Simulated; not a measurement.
Single-point calculation of KRb$_{3}$

- system: KRb$_{3}$ (slab, 4 atoms in the cell)
- method: DFT PBEsol, scalar-relativistic, plane waves, PAW, no spin polarisation

The structure derives from a Materials Project entry. It belongs to a series of runs on one base structure; here: K lifted by +0.30 A from its best place.

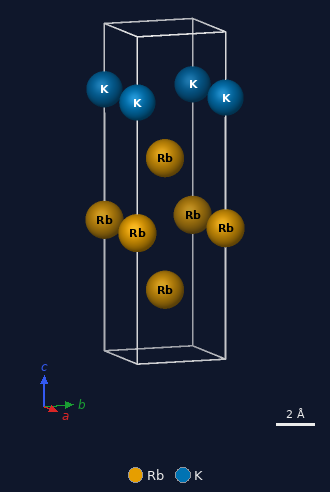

**Figure 1.** The input geometry (spheres-only view of the cell of the calculation, with the vacuum cut short, seen slightly off an axis).

The input
```yaml
crystal:
  lattice:
    - [4.9721469186, 0.0, 0.0]
    - [0.0, 4.9721469186, 0.0]
    - [0.0, 0.0, 26.0316776064]
  atoms:
    - { symbol: Rb, position: [0.5, 0.5, 0.3265252485] }
    - { symbol: Rb, position: [0.0, 0.0, 0.4615852649] }
    - { symbol: Rb, position: [0.5, 0.5, 0.5966452812] }
    - { symbol: K, position: [1.0, 1.0, 0.7296205753] }
basis:
  ecutwfc: 420
kpoints:
  mp_grid: { grid: [6, 6, 1] }
hamiltonian:
  xc: pbesol
scf:
  occupations: { method: gaussian, width: 0.1 }
output:
  forces: true
  stress: true
  eigenvalues: true
  write_density: true
  write_potential: true
  elf: true
  volumetric_format: npy
efield:
  axis: 3
  dipole_correction: true
  ramp_width: 0.04
```

Hardware: 1 thread of an Arm (aarch64) CPU, shared host.

Run as:
```bash
dft run input.yaml --threads 1 --pin off --max-ram 3072MiB --backend cpu --events-out ev --progress --plain --runs-dir out
```

Output
```
Engine: dft, aarch64-unknown-linux-gnu
Pseudopotentials: kind: paw
Pseudopotential: Rb, paw, valence charge 9, recommended cutoff 420 eV (normal), Rb.paw
Pseudopotential: K, paw, valence charge 9, recommended cutoff 420 eV (normal), K.paw
Functional definition: PBEsol
  exchange = pbesol_x
  correlation = pbesol_c
Crystal: 4 atoms, lattice volume = 643.562 Å³
Basis set: ecut = 420 eV, 12603 PW (Γ), exchange–correlation on 72×72×360 points (8 copies of the dense FFT grid, shifted against one another)
Bands: 22, of which v1, the nominal top of the filled ones, is band 18 counted from 1 (17 counted from 0)
Symmetry: 8 space group operations
Space group: P4mm (ITA 99), of the structure as read, at distance tolerance 8.6e-5 Å
k-points: 10 of 36
Non-local potential: Rb, projectors of the file, l = 0: 3, l = 1: 2, l = 2: 2
Non-local potential: K, projectors of the file, l = 0: 3, l = 1: 2, l = 2: 2
PAW form: soft (Blöchl's): semilocal exchange-correlation on the pseudo side does not see the compensation charge
PAW frozen core: Rb, regenerated for the run's functional, and the local potential with it (the file was generated under x = pbe(κ = 0.804, μ = 0.2195149727645171), c = pbe(β = 0.06672455060314922))
PAW frozen core: K, regenerated for the run's functional, and the local potential with it (the file was generated under x = pbe(κ = 0.804, μ = 0.2195149727645171), c = pbe(β = 0.06672455060314922))
PAW one-centre angular grid: Rb, 110 points (default); XC on 64 Gauss nodes
PAW one-centre angular grid: K, 110 points (default); XC on 64 Gauss nodes
Initial density: superposition of atomic densities (neutral atoms: chi_scale 0, normalization atom), corrected by the library's trained network
Initial wavefunctions: pseudopotential atomic-orbital guess
Functional: x = pbesol(κ = 0.804, μ = 0.12345679012345678), c = pbesol(β = 0.046)
SCF iter   1: F=—  HF=-11166.640175 eV  |F-HF|=—  |Δ(HF+E_count)|=         —  Δρ=9.60e-4  dr2=2.91e-1  ethr=1.77e-3  p=-0.029 e·Å  D=-8.27e-3 V/Å  ΔV_dip=0.22 eV  dr2_dipole=2.33e-1  V_vac-E_F(+/−)=2.31/2.10 eV  ⟨swp⟩=8.8  Hψ=1182  notcnv=0
efield: sawtooth ramp at fractional position 0.0081 (placed from the atoms, in the widest stretch of the axis that holds none; the zero of the levels goes with the place), width 0.0400; the density the first Hamiltonian is built on has a dipole p = -0.029 e·Å; the dipole correction subtracts the counter field D = -8.27e-3 V/Å, which shifts the + side's vacuum level by +0.22 eV against the − side's; the planar-averaged density in the ramp window peaks in size at 1.8e-5 e/Å³
preconditioner: auto → LDOS  [metal: Δε(μ)=0.038 eV  Ē_g=1.544 eV  σ=0.100 eV  W_gap=0.20  n_scr=48 (ndim 8)  ℏωp=2.9 eV  f_vac=0.416  D(μ)=5.85/eV (n_scr^D=14)  β→1.0]
SCF iter   2: F=—  HF=-11166.631038 eV  |F-HF|=—  |Δ(HF+E_count)|=   9.14e-3  Δρ=3.60e-4  dr2=9.49e-3  ethr=8.09e-4  p=-0.014 e·Å  D=-3.89e-3 V/Å  ΔV_dip=0.10 eV  dr2_dipole=7.50e-3  V_vac-E_F(+/−)=2.23/2.13 eV  ⟨swp⟩=1.6  Hψ=313  notcnv=0
SCF iter   3: F=—  HF=-11166.630903 eV  |F-HF|=—  |Δ(HF+E_count)|=   1.35e-4  Δρ=2.94e-4  dr2=1.15e-3  ethr=2.63e-5  p=-0.011 e·Å  D=-3.04e-3 V/Å  ΔV_dip=0.08 eV  dr2_dipole=1.42e-4  V_vac-E_F(+/−)=2.22/2.14 eV  ⟨swp⟩=2.6  Hψ=355  notcnv=0
SCF iter   4: F=—  HF=-11166.630648 eV  |F-HF|=—  |Δ(HF+E_count)|=   2.55e-4  Δρ=5.14e-5  dr2=7.75e-5  ethr=3.21e-6  p=-0.011 e·Å  D=-2.99e-3 V/Å  ΔV_dip=0.08 eV  dr2_dipole=5.00e-6  V_vac-E_F(+/−)=2.22/2.14 eV  ⟨swp⟩=2.0  Hψ=346  notcnv=0
SCF iter   5: F=—  HF=-11166.630681 eV  |F-HF|=—  |Δ(HF+E_count)|=   3.37e-5  Δρ=2.31e-5  dr2=7.70e-6  ethr=2.15e-7  p=-0.011 e·Å  D=-3.10e-3 V/Å  ΔV_dip=0.08 eV  dr2_dipole=2.55e-8  V_vac-E_F(+/−)=2.23/2.15 eV  ⟨swp⟩=2.4  Hψ=313  notcnv=0
SCF iter   6: F=—  HF=-11166.630680 eV  |F-HF|=—  |Δ(HF+E_count)|=   1.28e-6  Δρ=7.28e-6  dr2=8.96e-7  ethr=2.14e-8  p=-0.011 e·Å  D=-3.14e-3 V/Å  ΔV_dip=0.08 eV  dr2_dipole=3.76e-8  V_vac-E_F(+/−)=2.23/2.15 eV  ⟨swp⟩=2.2  Hψ=375  notcnv=0
SCF iter   7: F=—  HF=-11166.630680 eV  |F-HF|=—  |Δ(HF+E_count)|=   9.37e-8  Δρ=3.16e-6  dr2=1.70e-7  ethr=2.49e-9  p=-0.011 e·Å  D=-3.17e-3 V/Å  ΔV_dip=0.08 eV  dr2_dipole=7.01e-8  V_vac-E_F(+/−)=2.23/2.15 eV  ⟨swp⟩=2.1  Hψ=349  notcnv=0
SCF iter   8: F=-11166.630680 eV  HF=-11166.630680 eV  |F-HF|=1.47e-8  |Δ(HF+E_count)|=   2.27e-8  Δρ=1.44e-6  dr2=1.97e-8  ethr=2.78e-10  p=-0.011 e·Å  D=-3.20e-3 V/Å  ΔV_dip=0.08 eV  dr2_dipole=2.32e-9  V_vac-E_F(+/−)=2.23/2.15 eV  ⟨swp⟩=14.2  Hψ=1846  notcnv=0
SCF 1 converged in 8 iterations: F = -11166.630680 eV  dr2 = 1.97e-8
  greatest PAW one-centre occupation: 0.987 electrons in one spin orbital (limit 2), on the K atom at site 3 (counted from 0), in its partial waves of l = 0
```

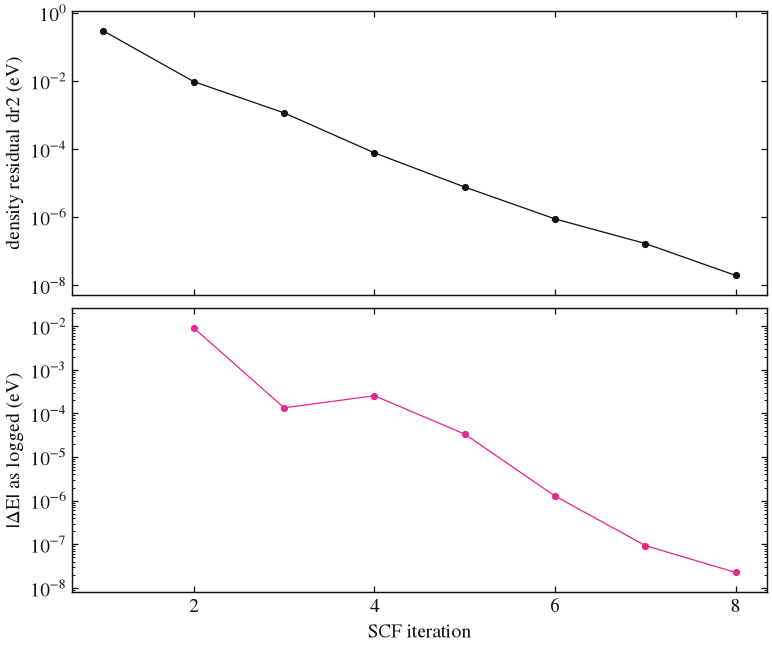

**Figure 2.** Convergence of the self-consistent field: density residual dr2 and size of the energy change against the SCF iteration. The residual falls at every step.

```
WARN: The output density's exchange-correlation potential varies sharply where the density is thin. Do not read a vacuum level from v_tot or v_xc, or from such a field of the output density. On a cell that repeats whose density bears no net charge and no dipole along the vacuum's axis use v_es (v_loc + v_h of the components); under efield.dipole_correction with no amplitude use v_es + v_field, which holds any external_charges[].barrier, or the levels of the report's work_function block, which leave it out; under a non-zero efield.amplitude the vacuum is tilted and has no level; on a cell that repeats and bears such a dipole with no correction it is tilted too, and efield.dipole_correction with no amplitude gives each side of its ramp a level where efield: is served; in a cell that repeats whose density bears a net charge (total_charge, or a fill off its count) it is curved and has none; of a slab under crystal.periodic whose density bears no net charge use v_es, which has a level on each side, short of where the two are joined; of another it falls or rises all the way out and has none; of a slab beside external_charges read slab_vacuum_level instead, which it has where they leave it neutral. The grid or the basis barely resolves most such structure, and the values can differ between equally converged runs; as a rule a tighter scf.convergence.dr2_threshold does not remove it. Where the density itself ripples (under the LDA too) a higher basis.ecutwfc lessens it. The files hold the spikes' plane waves up to the density's cutoff. Files: v_tot_of_output_density and the like, and their columns of v_z.tsv (output.write_potential); v_xc_of_output_density and the like, and their columns of v_comp_z.tsv (output.write_potential_components). Measured: with its Gaussian average of σ = 0.25 Å subtracted twice, the exchange-correlation potential is over 0.1 eV at 7420 of the grid points where the equally averaged density (valence and model cores) is under 1e-3 e/Å³, and 0.427 eV at the most among them, at an averaged density of 1.9e-6 e/Å³. The input density's (outcome.potential() and, of a run that writes arrays, v_tot and v_xc) is over 0.1 eV, so measured, at 7731 points of its own thin density, 1.40 eV at the most. See output.write_potential in the manual, Limitations
SCF converged after 8 iterations
Free energy (F): -11166.630680 eV
Harris-Foulkes:  -11166.630680 eV  (|F-HF|=1.47e-8)
Internal energy: -11166.600151 eV  (E = F + TS)
E sigma→0 (E₀):  -11166.615415 eV
Entropy (-TS):   -0.030529 eV (-7.632 meV/atom)
Fermi energy:    0.053215 eV
Dipole field:    D = -0.003233 V/Å  (p = -0.011500 e·Å, saw-weighted, corrected)
Work function:   Φ+ = 2.2296 eV   Φ− = 2.1455 eV
Levels:          The Fermi level and band energies are counted from a zero that moves with the ramp; work functions are not
--- Per-component energies (eV) ---
  E_band       = -568.658512
  E_kinetic    = 823.814977
  E_local      = -7556.971309  (includes V_loc(G=0)·N_el)
  E_nonlocal   = 539.195229
  E_hartree    = 3166.324447
  E_xc         = -514.561470
  E_vxc        = -563.584602  (∫ρ·V_xc dr)
  E_paw        = -8469.606687  (= ΣΔE_a)
  E_vpaw       = -143.764735  (= ΣTr[D̂ρ^β])
  E_aug_tail   = -0.000007  (compensation charges beyond the density's cutoff)
  E_efield     = 0.000019  (sawtooth field / dipole correction)
  E_vefield    = 0.001616  (∫n·V_field dr)
  E_ewald      = 844.725753
  E_core_change = 0.478897  (= ΣΔE_core)
  E_smearing   = -0.030529  (= −TS)
  E_closure    = -0.000000  (closes the sum)
  Σ components = -11166.630680   (vs F -11166.630680, Δ=0.00e0)
--- Forces (eV/Å), atoms counted from 1 ---
  atom   1  Rb     0.00000000     0.00000000     0.01363705
  atom   2  Rb     0.00000000     0.00000000     0.00712729
  atom   3  Rb     0.00000000     0.00000000     0.02942274
  atom   4  K     -0.00000000    -0.00000000    -0.05017452
  max |Σ_I F_I| component: 1.26e-5 eV/Å
--- Stress (GPa, compression-positive) ---
       -0.097787      -0.000000      -0.000000
       -0.000000      -0.097787      -0.000000
       -0.000000      -0.000000      -0.073729
  P = ⅓ Tr σ = -0.0898 GPa (-0.898 kbar)
--- Band table (eV; the first three rows and the last of 10) ---
  k-point 0: bands = ["-32.3568", "-29.0613", "-28.7448", "-28.7372", "-15.9120", "-15.8748", "-15.8748", "-13.1707", "-13.1105", "-13.1105", "-12.8591", "-12.8189", "-12.8189", "-12.8054", "-12.7976", "-12.7976", "-1.8385", "-1.4129", "-0.7179", "0.0472", "0.9886", "1.3595"]
  k-point 1: bands = ["-32.3567", "-29.0609", "-28.7443", "-28.7369", "-15.9116", "-15.8795", "-15.8744", "-13.1691", "-13.1254", "-13.1092", "-12.8573", "-12.8367", "-12.8164", "-12.8108", "-12.8029", "-12.7977", "-1.6305", "-1.2189", "-0.5336", "0.2287", "1.1050", "1.4868"]
  k-point 2: bands = ["-32.3564", "-29.0601", "-28.7434", "-28.7363", "-15.9107", "-15.8889", "-15.8737", "-13.1660", "-13.1549", "-13.1066", "-12.8659", "-12.8643", "-12.8242", "-12.8106", "-12.8061", "-12.7986", "-1.0391", "-0.6699", "-0.0243", "0.7187", "0.9104", "1.1856"]
  k-point 9: bands = ["-32.3557", "-29.0582", "-28.7413", "-28.7344", "-15.9085", "-15.8917", "-15.8917", "-13.1622", "-13.1622", "-13.1572", "-12.8770", "-12.8770", "-12.8442", "-12.8442", "-12.8269", "-12.8149", "0.7917", "0.8395", "1.1064", "1.3804", "1.4798", "1.4798"]
```

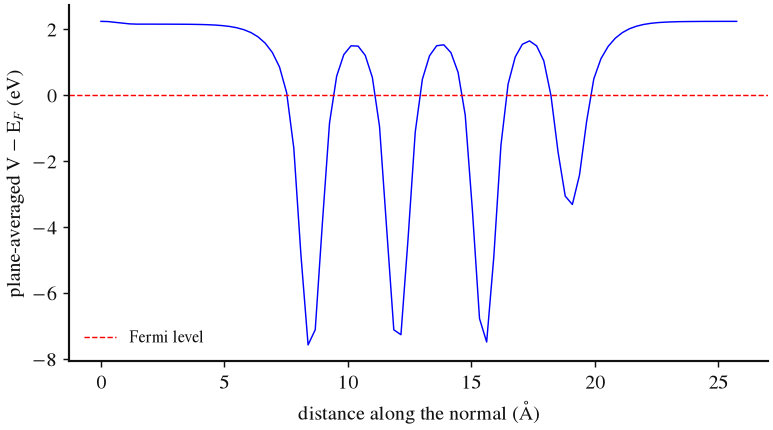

**Figure 3.** Plane average of the electrostatic potential energy of an electron across the cell, from the Fermi level. The vacuum level lies 2.23 eV above the Fermi level on the upper side and 2.15 eV on the lower.

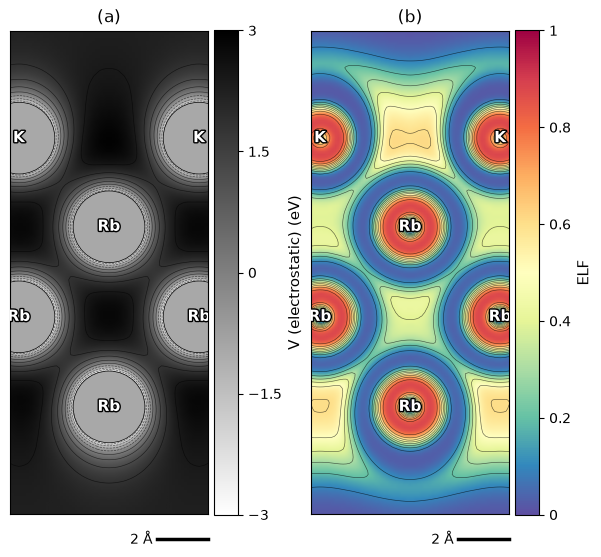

**Figure 4.** (a) electrostatic potential (local pseudopotential plus Hartree) felt by an electron; (b) electron localisation function on the (110) plane of the calculation cell, a cut from vacuum to vacuum. Grey discs, where drawn, cover atomic cores. The section cuts through Rb and K sites. K–Rb (4.93 Å): the ELF is about 0.25 at the midpoint (no shared electron pair). Rb–Rb (4.97 Å): the ELF is about 0.20 at the midpoint; no shared electron pair. The strong features right at Rb and K lie inside the PAW spheres (semicore, d or f shells) and say nothing about bonding. Core electrons are frozen (PAW), so the fields are smoothed inside the atomic spheres.

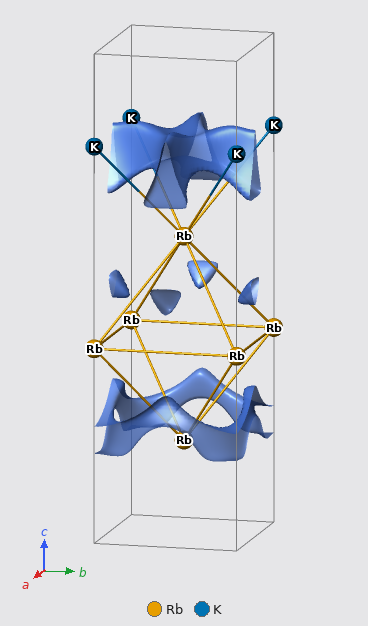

**Figure 5.** Isosurface of the ELF at 0.4 (blue), seen slightly off an axis. Only the valence region is drawn (cores and ρ < 0.01 e/Å³ removed). Sticks mark near contacts. Counts are for one cell; the picture repeats the cell along the surface.  Values along the shortest contacts: K–Rb (4.93 Å): the ELF is about 0.25 at the midpoint (no shared electron pair). Rb–Rb (4.97 Å): the ELF is about 0.20 at the midpoint; no shared electron pair.

Results in brief

```csv
quantity,value
outcome,converged
electrons treated,36
free energy,−11166.6307 eV
"work function, top face",2.23 eV
"work function, bottom face",2.15 eV
Fermi energy,0.053 eV
gap on the k-point mesh,none (metallic)
work function (upper face),2.23 eV
largest force (length of the vector),0.050 eV/Å
wall time,16 s
peak memory,0.58 GiB
```

Remarks

Warnings of the run: the exchange-correlation potential is rough where the density is thin.
